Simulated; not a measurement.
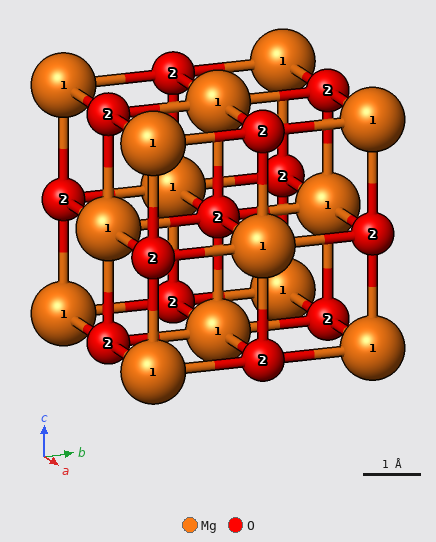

*The structure as given in the input (ball-and-stick view of the cell 4 times as large as that of the calculation, set on its symmetry axes, seen slightly off an axis; atoms are numbered from 1 in the order of the input).*

**MgO: geometry relaxation**

System: MgO (2 atoms in the cell).
Method: DFT PBEsol, scalar-relativistic, plane waves, PAW, no spin polarisation.

The structure derives from an entry of the Crystallography Open Database. It belongs to a series of runs on one base structure; here: relaxed at -1 GPa. Figures and captions count atoms from 1; the log counts them from 0 in places.

Input
```yaml
crystal:
  lattice:
    - [0.0, 2.1070853429, 2.1070853429]
    - [2.1070853429, 0.0, 2.1070853429]
    - [2.1070853429, 2.1070853429, 0.0]
  atoms:
    - { symbol: Mg, position: [0.0, 0.0, 0.0] }
    - { symbol: O, position: [0.5, 0.5, 0.5] }
basis:
  ecutwfc: 420
kpoints:
  mp_grid: { grid: [10, 10, 10] }
hamiltonian:
  xc: pbesol
scf:
  occupations: { method: fixed }
output:
  forces: true
  stress: true
  eigenvalues: true
relax:
  adjacent_minimum: "off"
  f_tol: 0.001
  max_steps: 60
  cell: { stress_tol: 0.02, p_target: -1.0 }
```

Hardware: 1 thread of Intel Xeon @ 2.70GHz, 189 GiB of memory available, shared host.

Launched with:
```bash
dft run input.yaml --threads 1 --pin off --max-ram 3072MiB --backend cpu --events-out ev --progress --plain --runs-dir out
```

Log
```
Engine: dft, x86_64-unknown-linux-gnu
Pseudopotentials: kind: paw
Pseudopotential: Mg, paw, valence charge 10, recommended cutoff 420 eV (normal), Mg.paw
Pseudopotential: O, paw, valence charge 6, recommended cutoff 420 eV (normal), O.paw
Functional definition: PBEsol
  exchange = pbesol_x
  correlation = pbesol_c
Crystal: 2 atoms, lattice volume = 18.710 Å³
Basis set: ecut = 420 eV, 339 PW (Γ), exchange–correlation on 40×40×40 points (8 copies of the dense FFT grid, shifted against one another)
Bands: 12, of which v1, the nominal top of the filled ones, is band 8 counted from 1 (7 counted from 0)
Symmetry: 48 space group operations
Space group: Fm-3m (ITA 225), of the structure as read, at distance tolerance 2.7e-5 Å
k-points: 47 of 1000
Non-local potential: Mg, projectors of the file, l = 0: 3, l = 1: 2, l = 2: 1
Non-local potential: O, projectors of the file, l = 0: 2, l = 1: 2, l = 2: 1
PAW form: soft (Blöchl's): semilocal exchange-correlation on the pseudo side does not see the compensation charge
PAW frozen core: Mg, regenerated for the run's functional, and the local potential with it (the file was generated under x = pbe(κ = 0.804, μ = 0.2195149727645171), c = pbe(β = 0.06672455060314922))
PAW frozen core: O, regenerated for the run's functional, and the local potential with it (the file was generated under x = pbe(κ = 0.804, μ = 0.2195149727645171), c = pbe(β = 0.06672455060314922))
PAW one-centre angular grid: Mg, 110 points (default); XC on 64 Gauss nodes
PAW one-centre angular grid: O, 110 points (default); XC on 64 Gauss nodes
Initial density: superposition of atomic densities (neutral atoms: chi_scale 0, normalization atom), corrected by the library's trained network
Initial wavefunctions: pseudopotential atomic-orbital guess
Functional: x = pbesol(κ = 0.804, μ = 0.12345679012345678), c = pbesol(β = 0.046)
SCF iter   1: F=—  HF=-2475.881017 eV  |F-HF|=—  |Δ(HF+E_count)|=         —  Δρ=1.46e-2  dr2=3.17e-2  ethr=1.77e-3  ⟨swp⟩=4.6  Hψ=2941  notcnv=0  defer=84
preconditioner: auto → none  [insulator: Δε(μ)=4.494 eV  Ē_g=18.274 eV  n_scr=8 (ndim 8)  ℏωp=24.3 eV  f_vac=0.000  ε∞_Penn≈2.8]
SCF iter   2: F=—  HF=-2475.873305 eV  |F-HF|=—  |Δ(HF+E_count)|=   7.71e-3  Δρ=6.95e-3  dr2=5.91e-3  ethr=1.98e-4  ⟨swp⟩=2.1  Hψ=1156  notcnv=0  defer=92
SCF iter   3: F=—  HF=-2475.871437 eV  |F-HF|=—  |Δ(HF+E_count)|=   1.87e-3  Δρ=8.59e-4  dr2=7.02e-5  ethr=3.69e-5  ⟨swp⟩=2.0  Hψ=794  notcnv=0  defer=92
SCF iter   4: F=—  HF=-2475.871403 eV  |F-HF|=—  |Δ(HF+E_count)|=   3.35e-5  Δρ=1.38e-4  dr2=1.64e-6  ethr=4.39e-7  ⟨swp⟩=2.0  Hψ=777  notcnv=0  defer=71
iter 5 did not close the SCF: its close was put off for the readings that it lacked (scf_convergence_deferred on its scf_iter line)
SCF iter   5: F=-2475.871404 eV  HF=-2475.871405 eV  |F-HF|=3.95e-8  |Δ(HF+E_count)|=   1.08e-6  Δρ=2.03e-5  dr2=3.00e-8  ethr=1.03e-8  ⟨swp⟩=2.4  Hψ=821  notcnv=0  defer=61
SCF iter   6: F=-2475.871405 eV  HF=-2475.871405 eV  |F-HF|=3.65e-10  |Δ(HF+E_count)|=   1.96e-8  Δρ=2.57e-6  dr2=3.37e-10  ethr=1.88e-10  ⟨swp⟩=4.9  Hψ=2750  notcnv=0
SCF 1 converged in 6 iterations: F = -2475.871405 eV  dr2 = 3.37e-10
  greatest PAW one-centre occupation: 1.000 electrons in one spin orbital (limit 2), on the Mg atom at site 0 (counted from 0), in its partial waves of l = 0
relax step   1: F+E_penalty+E_count = -2475.87140451 eV  Δ(F+E_penalty+E_count) = +0.000e0 eV  max|allowed force component| = 1.173e-29 eV/Å  Δτ_max = 0.0000 Å  P = -0.006 GPa  Ω = 18.710 Å³  (6 SCF iters, dr2 threshold 1.00e-7 eV, accepted)
Crystal: 2 atoms, lattice volume = 18.759 Å³
Initial density: handed on by an earlier stage of this run
Initial wavefunctions: those handed on with the density
iter 1 solved again at ethr=6.35e-8 eV; its pass at ethr=3.10e-3 eV (dr2=1.02e-5 eV) is discarded
SCF iter   1: F=—  HF=-2475.871150 eV  |F-HF|=—  |Δ(HF+E_count)|=         —  Δρ=2.59e-4  dr2=9.70e-6  ethr=6.35e-8  ⟨swp⟩=2.1  Hψ=3256  notcnv=0
preconditioner: auto → none  [insulator: Δε(μ)=4.593 eV  Ē_g=18.352 eV  n_scr=8 (ndim 8)  ℏωp=24.2 eV  f_vac=0.000  ε∞_Penn≈2.7]
SCF iter   2: F=—  HF=-2475.871134 eV  |F-HF|=—  |Δ(HF+E_count)|=   1.60e-5  Δρ=1.23e-4  dr2=1.78e-6  ethr=6.07e-8  ⟨swp⟩=2.0  Hψ=750  notcnv=0
SCF iter   3: F=-2475.871133 eV  HF=-2475.871133 eV  |F-HF|=4.45e-8  |Δ(HF+E_count)|=   3.87e-7  Δρ=4.21e-5  dr2=1.94e-7  ethr=1.25e-9  ⟨swp⟩=5.1  Hψ=3138  notcnv=0
SCF 2 converged in 3 iterations: F = -2475.871133 eV  dr2 = 1.94e-7
relax step   2: F+E_penalty+E_count = -2475.87113349 eV  Δ(F+E_penalty+E_count) = +2.710e-4 eV  max|allowed force component| = 3.418e-30 eV/Å  Δτ_max = 0.0000 Å  P = -0.438 GPa  Ω = 18.759 Å³  energy of the carried Pulay correction = -2.024e-4 eV  (3 SCF iters, dr2 threshold 2.00e-7 eV, accepted)
Crystal: 2 atoms, lattice volume = 18.824 Å³
iter 1 solved again at ethr=1.26e-7 eV; its pass at ethr=3.10e-3 eV (dr2=2.02e-5 eV) is discarded
SCF iter   1: F=—  HF=-2475.870597 eV  |F-HF|=—  |Δ(HF+E_count)|=         —  Δρ=3.65e-4  dr2=1.94e-5  ethr=1.26e-7  ⟨swp⟩=2.1  Hψ=3248  notcnv=0
preconditioner: auto → none  [insulator: Δε(μ)=4.560 eV  Ē_g=18.312 eV  n_scr=8 (ndim 8)  ℏωp=24.2 eV  f_vac=0.000  ε∞_Penn≈2.7]
SCF iter   2: F=—  HF=-2475.870580 eV  |F-HF|=—  |Δ(HF+E_count)|=   1.74e-5  Δρ=1.78e-4  dr2=3.55e-6  ethr=1.21e-7  ⟨swp⟩=2.0  Hψ=750  notcnv=0
SCF iter   3: F=—  HF=-2475.870579 eV  |F-HF|=—  |Δ(HF+E_count)|=   6.04e-7  Δρ=6.78e-5  dr2=5.05e-7  ethr=2.22e-8  ⟨swp⟩=2.0  Hψ=693  notcnv=0
SCF iter   4: F=-2475.870580 eV  HF=-2475.870580 eV  |F-HF|=1.22e-8  |Δ(HF+E_count)|=   1.70e-7  Δρ=1.96e-5  dr2=4.49e-8  ethr=1.25e-9  ⟨swp⟩=6.0  Hψ=2871  notcnv=0
SCF 3 converged in 4 iterations: F = -2475.870580 eV  dr2 = 4.49e-8
relax step   3: F+E_penalty+E_count = -2475.87057958 eV  Δ(F+E_penalty+E_count) = +5.539e-4 eV  max|allowed force component| = 5.555e-30 eV/Å  Δτ_max = 0.0000 Å  P = -0.998 GPa  Ω = 18.824 Å³  energy of the carried Pulay correction = -4.666e-4 eV  (4 SCF iters, dr2 threshold 2.00e-7 eV, accepted)
Initial wavefunctions: pseudopotential atomic-orbital guess (no wavefunctions were taken with the density)
iter 1 solved again at ethr=2.88e-8 eV; its pass at ethr=3.10e-3 eV (dr2=4.61e-6 eV) is discarded
SCF iter   1: F=—  HF=-2475.871095 eV  |F-HF|=—  |Δ(HF+E_count)|=         —  Δρ=5.61e-5  dr2=1.13e-7  ethr=2.88e-8  ⟨swp⟩=3.7  Hψ=4616  notcnv=0  defer=91
preconditioner: auto → none  [insulator: Δε(μ)=4.562 eV  Ē_g=18.314 eV  n_scr=8 (ndim 8)  ℏωp=24.2 eV  f_vac=0.000  ε∞_Penn≈2.7]
SCF iter   2: F=—  HF=-2475.871080 eV  |F-HF|=—  |Δ(HF+E_count)|=   1.46e-5  Δρ=2.60e-5  dr2=3.58e-8  ethr=7.04e-10  ⟨swp⟩=2.2  Hψ=901  notcnv=0  defer=68
SCF iter   3: F=—  HF=-2475.871080 eV  |F-HF|=—  |Δ(HF+E_count)|=   3.22e-8  Δρ=1.37e-5  dr2=2.04e-8  ethr=2.24e-10  ⟨swp⟩=2.0  Hψ=743  notcnv=0  defer=68
SCF iter   4: F=—  HF=-2475.871080 eV  |F-HF|=—  |Δ(HF+E_count)|=   4.78e-9  Δρ=1.02e-6  dr2=4.46e-11  ethr=1.27e-10  ⟨swp⟩=2.0  Hψ=730  notcnv=0  defer=68
SCF iter   5: F=—  HF=-2475.871080 eV  |F-HF|=—  |Δ(HF+E_count)|=  4.37e-11  Δρ=5.14e-7  dr2=1.63e-11  ethr=1.00e-12  ⟨swp⟩=2.0  Hψ=883  notcnv=0  defer=68
SCF iter   6: F=-2475.871080 eV  HF=-2475.871080 eV  |F-HF|=0.00e0  |Δ(HF+E_count)|=  9.09e-12  Δρ=1.56e-7  dr2=1.30e-12  ethr=1.00e-12  ⟨swp⟩=6.1  Hψ=3072  notcnv=0
SCF 4 converged in 6 iterations: F = -2475.871080 eV  dr2 = 1.30e-12
relax step   4: F+E_penalty+E_count = -2475.87108038 eV  Δ(F+E_penalty+E_count) = -5.008e-4 eV  max|allowed force component| = 8.760e-30 eV/Å  Δτ_max = 0.0000 Å  P = -0.948 GPa  Ω = 18.824 Å³  stress off target by 5.20e-2 GPa  SCF on the basis re-selected at this cell (its energy is not comparable with the rows above)  (6 SCF iters)
basis re-selected at this cell: Δ(F+E_penalty+E_count) = -5.008e-4 eV, ΔP = +0.050 GPa vs the last step (what re-selecting the basis moved, of the pressure what is left beyond the Pulay correction that the steps carried, after the strain that the cell walked since its last selection, with what the two solves' SCF thresholds leave and, on support functions, any second-order correction that the steps lacked; it is no measure of the basis error at this ecutwfc). This SCF's stress stands 5.20e-2 GPa from its target on what of the cell is left free (relax.cell.stress_tol is 2.00e-2 GPa) and its largest allowed force component is 8.76e-30 eV/Å (relax.f_tol is 1.00e-3 eV/Å): not within both, so this SCF does not close the relaxation
Crystal: 2 atoms, lattice volume = 18.830 Å³
iter 1 solved again at ethr=9.42e-10 eV; its pass at ethr=3.10e-3 eV (dr2=1.51e-7 eV) is discarded
SCF iter   1: F=—  HF=-2475.871033 eV  |F-HF|=—  |Δ(HF+E_count)|=         —  Δρ=3.16e-5  dr2=1.43e-7  ethr=9.42e-10  ⟨swp⟩=2.2  Hψ=3262  notcnv=0
preconditioner: auto → none  [insulator: Δε(μ)=4.558 eV  Ē_g=18.310 eV  n_scr=8 (ndim 8)  ℏωp=24.2 eV  f_vac=0.000  ε∞_Penn≈2.7]
SCF iter   2: F=—  HF=-2475.871019 eV  |F-HF|=—  |Δ(HF+E_count)|=   1.41e-5  Δρ=1.56e-5  dr2=2.95e-8  ethr=8.97e-10  ⟨swp⟩=3.0  Hψ=940  notcnv=0
SCF iter   3: F=-2475.871019 eV  HF=-2475.871019 eV  |F-HF|=6.76e-10  |Δ(HF+E_count)|=   6.91e-9  Δρ=5.12e-6  dr2=2.96e-9  ethr=4.23e-11  ⟨swp⟩=5.2  Hψ=2521  notcnv=0
SCF 5 converged in 3 iterations: F = -2475.871019 eV  dr2 = 2.96e-9
relax step   5: F+E_penalty+E_count = -2475.87101910 eV  Δ(F+E_penalty+E_count) = +6.128e-5 eV  max|allowed force component| = 2.963e-29 eV/Å  Δτ_max = 0.0000 Å  P = -0.998 GPa  Ω = 18.830 Å³  energy of the carried Pulay correction = -2.472e-5 eV  (3 SCF iters, dr2 threshold 6.77e-9 eV, accepted)
iter 1 solved again at ethr=3.15e-8 eV; its pass at ethr=3.10e-3 eV (dr2=5.04e-6 eV) is discarded
SCF iter   1: F=—  HF=-2475.871116 eV  |F-HF|=—  |Δ(HF+E_count)|=         —  Δρ=9.48e-6  dr2=3.98e-9  ethr=3.15e-8  ⟨swp⟩=3.7  Hψ=4603  notcnv=0  defer=91
SCF iter   2: F=—  HF=-2475.871099 eV  |F-HF|=—  |Δ(HF+E_count)|=   1.60e-5  Δρ=4.74e-6  dr2=1.20e-9  ethr=2.49e-11  ⟨swp⟩=2.4  Hψ=1005  notcnv=0  defer=68
SCF iter   3: F=—  HF=-2475.871099 eV  |F-HF|=—  |Δ(HF+E_count)|=   1.15e-9  Δρ=1.31e-6  dr2=9.81e-11  ethr=7.48e-12  ⟨swp⟩=2.0  Hψ=907  notcnv=0  defer=68
SCF iter   4: F=—  HF=-2475.871099 eV  |F-HF|=—  |Δ(HF+E_count)|=  8.37e-11  Δρ=4.52e-7  dr2=1.16e-11  ethr=1.00e-12  ⟨swp⟩=2.0  Hψ=764  notcnv=0  defer=68
SCF iter   5: F=—  HF=-2475.871099 eV  |F-HF|=—  |Δ(HF+E_count)|=  3.64e-12  Δρ=2.27e-7  dr2=3.34e-12  ethr=1.00e-12  ⟨swp⟩=7.1  Hψ=2730  notcnv=0
SCF iter   6: F=-2475.871099 eV  HF=-2475.871099 eV  |F-HF|=4.55e-13  |Δ(HF+E_count)|=  1.36e-12  Δρ=6.68e-8  dr2=1.67e-13  ethr=1.00e-12  ⟨swp⟩=4.9  Hψ=1984  notcnv=0
SCF 6 converged in 6 iterations: F = -2475.871099 eV  dr2 = 1.67e-13
relax step   6: F+E_penalty+E_count = -2475.87109947 eV  Δ(F+E_penalty+E_count) = -8.037e-5 eV  max|allowed force component| = 2.656e-29 eV/Å  Δτ_max = 0.0000 Å  P = -0.996 GPa  Ω = 18.830 Å³  stress off target by 3.95e-3 GPa  SCF on the basis re-selected at this cell (its energy is not comparable with the rows above)  (6 SCF iters)
```

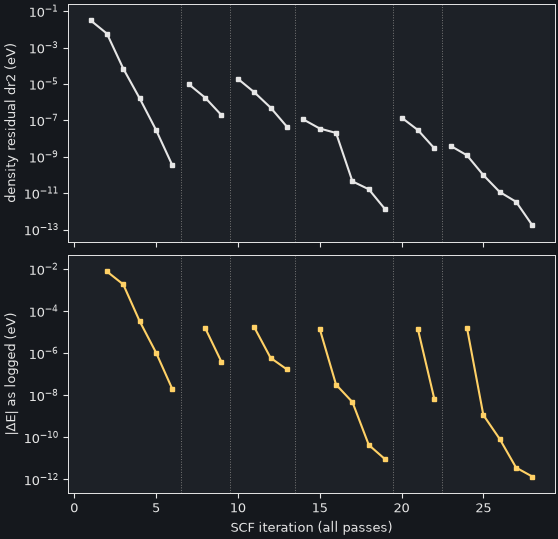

*Convergence of the self-consistent field: density residual dr2 and size of the energy change against the SCF iteration. The dotted lines part the SCF passes of the relaxation: geometry steps, rejected trials and re-solves on a re-selected basis.*

The 6 passes take 3 to 6 iterations each, 28 in all.

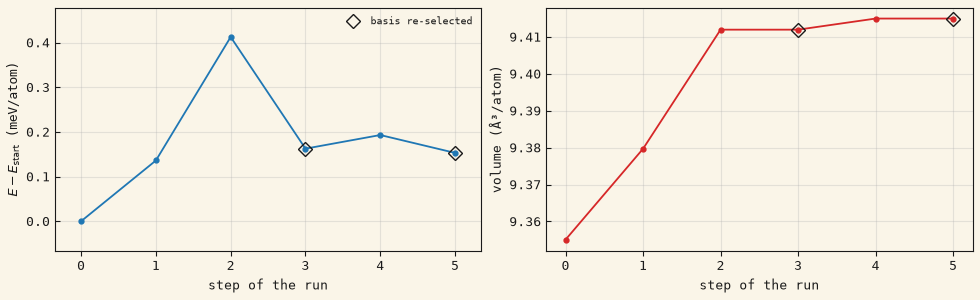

*Progress of the relaxation, step by step (the first geometry is step 0 here and step 1 in the log).*

Over 3 geometry steps the energy rises by 0.2 meV per atom. With the target pressure of -1 GPa, the enthalpy E + pV changes by −0.2 meV per atom. All forces vanish by symmetry, so only the cell relaxes. Pressure: −0.01 GPa at the start and −1.00 GPa at the end. 1 further SCF at an unchanged geometry re-selected the plane-wave basis for the new cell. The atoms keep their places relative to the cell (all moves are under 0.005 Å). The energy change given includes the shifts at the re-selections in mid-walk, which come without any move. A last SCF at the same geometry on a re-selected plane-wave basis shifts the energy by next to nothing (0.0 meV per atom).

```
basis re-selected at this cell: Δ(F+E_penalty+E_count) = -8.037e-5 eV, ΔP = +0.002 GPa vs the last step (what re-selecting the basis moved, of the pressure what is left beyond the Pulay correction that the steps carried, after the strain that the cell walked since its last selection, with what the two solves' SCF thresholds leave and, on support functions, any second-order correction that the steps lacked; it is no measure of the basis error at this ecutwfc). This SCF's stress stands 3.95e-3 GPa from its target on what of the cell is left free (relax.cell.stress_tol is 2.00e-2 GPa) and its largest allowed force component is 2.66e-29 eV/Å (relax.f_tol is 1.00e-3 eV/Å): within both
SCF converged after 6 iterations
Free energy (F): -2475.871099 eV
Harris-Foulkes:  -2475.871099 eV  (|F-HF|=4.55e-13)
Internal energy: -2475.871099 eV  (E = F + TS)
E sigma→0 (E₀):  -2475.871099 eV
Fermi energy:    7.916241 eV
--- Per-component energies (eV) ---
  E_band       = -293.750961
  E_kinetic    = 254.752811
  E_local      = -1605.939791  (includes V_loc(G=0)·N_el)
  E_nonlocal   = 143.734411
  E_hartree    = 554.405863
  E_xc         = -103.836686
  E_vxc        = -133.791448  (∫ρ·V_xc dr)
  E_paw        = -433.102172  (= ΣΔE_a)
  E_vpaw       = -61.321178  (= ΣTr[D̂ρ^β])
  E_aug_tail   = 0.002514  (compensation charges beyond the density's cutoff)
  E_ewald      = -1285.982201
  E_core_change = 0.094150  (= ΣΔE_core)
  E_smearing   = -0.000000  (= −TS)
  E_closure    = 0.000000  (closes the sum)
  Σ components = -2475.871099   (vs F -2475.871099, Δ=0.00e0)
--- Forces (eV/Å), atoms counted from 1 ---
  atom   1  Mg    -0.00000000     0.00000000    -0.00000000
  atom   2  O      0.00000000    -0.00000000     0.00000000
  max |Σ_I F_I| component: 4.79e-29 eV/Å
--- Stress (GPa, compression-positive) ---
       -0.996046      -0.000000      -0.000000
       -0.000000      -0.996046      -0.000000
       -0.000000      -0.000000      -0.996046
  P = ⅓ Tr σ = -0.9960 GPa (-9.960 kbar)
--- Band table (eV; the first three rows and the last of 47) ---
  k-point 0: bands = ["-63.9646", "-30.8799", "-30.8799", "-30.8799", "-9.2381", "7.9162", "7.9162", "7.9162", "12.4746", "23.5467", "23.5467", "23.5467"]
  k-point 1: bands = ["-63.9638", "-30.8883", "-30.8807", "-30.8807", "-9.1284", "7.2548", "7.8488", "7.8488", "13.1097", "22.2710", "23.7824", "23.7824"]
  k-point 2: bands = ["-63.9616", "-30.9101", "-30.8829", "-30.8829", "-8.8273", "5.9271", "7.6785", "7.6785", "14.3041", "20.7516", "24.2549", "24.2549"]
  k-point 46: bands = ["-63.9531", "-30.9379", "-30.9241", "-30.9106", "-7.6297", "4.5766", "5.3842", "6.1795", "18.7352", "19.5734", "19.9043", "23.6218"]
--- Relaxed structure (4 steps of the walk, 4 accepted, 2 SCFs on fresh bases) ---
  F+E_penalty+E_count = -2475.87109947 eV   max|allowed force component| = 2.656e-29 eV/Å   (the final SCF, on the basis selected at the relaxed cell)
  cell:  # Å, volume = 18.8299 Å³
    - [7.324597333282413e-34, 2.1115737226713738, 2.1115737226713738]
    - [2.1115737226713738, 4.394758342377443e-34, 2.1115737226713738]
    - [2.1115737226713738, 2.1115737226713738, 1.910764512335846e-34]
  atoms:
    - { symbol: Mg, position: [-5.950687500045953e-38, 3.5704124992961266e-37, 5.950687498850692e-37] }
    - { symbol: O, position: [0.49999999999999994, 0.49999999999999994, 0.49999999999999994] }
```

Trajectory as extended XYZ (Å, eV, eV/Å), 6 frames, from step=1 to step=6
```
2
Lattice="0.0000 2.1071 2.1071 2.1071 0.0000 2.1071 2.1071 2.1071 0.0000" Properties=species:S:1:pos:R:3:forces:R:3 step=1 energy=-2475.87140 pressure_GPa=-0.01
Mg    0.0000    0.0000    0.0000    0.0000   0.0000   0.0000
O     2.1071    2.1071    2.1071    0.0000   0.0000   0.0000
2
Lattice="0.0000 2.1089 2.1089 2.1089 0.0000 2.1089 2.1089 2.1089 0.0000" Properties=species:S:1:pos:R:3:forces:R:3 step=2 energy=-2475.87113 pressure_GPa=-0.44
Mg    0.0000    0.0000    0.0000    0.0000   0.0000   0.0000
O     2.1089    2.1089    2.1089    0.0000   0.0000   0.0000
2
Lattice="0.0000 2.1113 2.1113 2.1113 0.0000 2.1113 2.1113 2.1113 0.0000" Properties=species:S:1:pos:R:3:forces:R:3 step=3 energy=-2475.87058 pressure_GPa=-1.00
Mg    0.0000    0.0000    0.0000    0.0000   0.0000   0.0000
O     2.1113    2.1113    2.1113    0.0000   0.0000   0.0000
2
Lattice="0.0000 2.1113 2.1113 2.1113 0.0000 2.1113 2.1113 2.1113 0.0000" Properties=species:S:1:pos:R:3:forces:R:3 step=4 energy=-2475.87108 pressure_GPa=-0.95
Mg    0.0000    0.0000    0.0000    0.0000   0.0000   0.0000
O     2.1113    2.1113    2.1113    0.0000   0.0000   0.0000
2
Lattice="0.0000 2.1116 2.1116 2.1116 0.0000 2.1116 2.1116 2.1116 0.0000" Properties=species:S:1:pos:R:3:forces:R:3 step=5 energy=-2475.87102 pressure_GPa=-1.00
Mg    0.0000    0.0000    0.0000    0.0000   0.0000   0.0000
O     2.1116    2.1116    2.1116    0.0000   0.0000   0.0000
2
Lattice="0.0000 2.1116 2.1116 2.1116 0.0000 2.1116 2.1116 2.1116 0.0000" Properties=species:S:1:pos:R:3:forces:R:3 step=6 energy=-2475.87110 pressure_GPa=-1.00
Mg    0.0000    0.0000    0.0000    0.0000   0.0000   0.0000
O     2.1116    2.1116    2.1116    0.0000   0.0000   0.0000
```

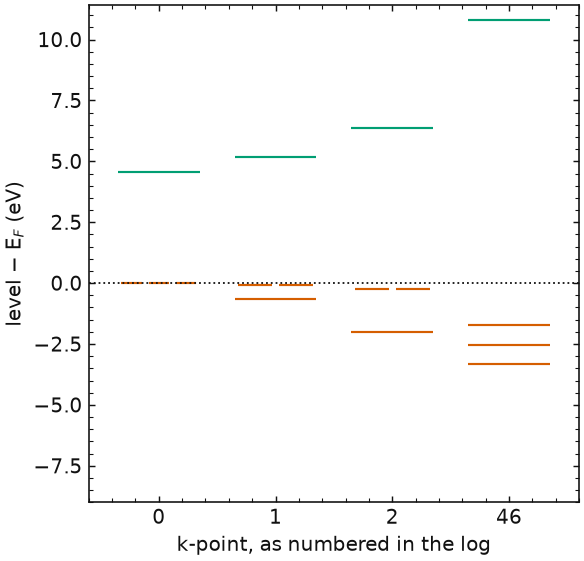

*Kohn–Sham levels near the Fermi level (dotted) at the few k-points that the log prints; levels within 0.02 eV of each other stand side by side.*

Among these points the highest filled and lowest empty levels are 4.56 eV apart, which is the gap on the mesh.

Summary

```csv
quantity,value
outcome,converged
space group (tolerance 0.01 Å),Fm-3m (225)
electrons treated,16
free energy,−2475.8711 eV
Fermi energy,7.916 eV
gap on the k-point mesh,4.56 eV
pressure,−1.00 GPa
final volume,18.83 Å³
largest force (length of the vector) at the end,under 0.001 eV/Å
final cell,"a = 2.986 Å, b = 2.986 Å, c = 2.986 Å, α = 60.00°, β = 60.00°, γ = 60.00°"
wall time,6.5 s
peak memory,0.3 GiB
```
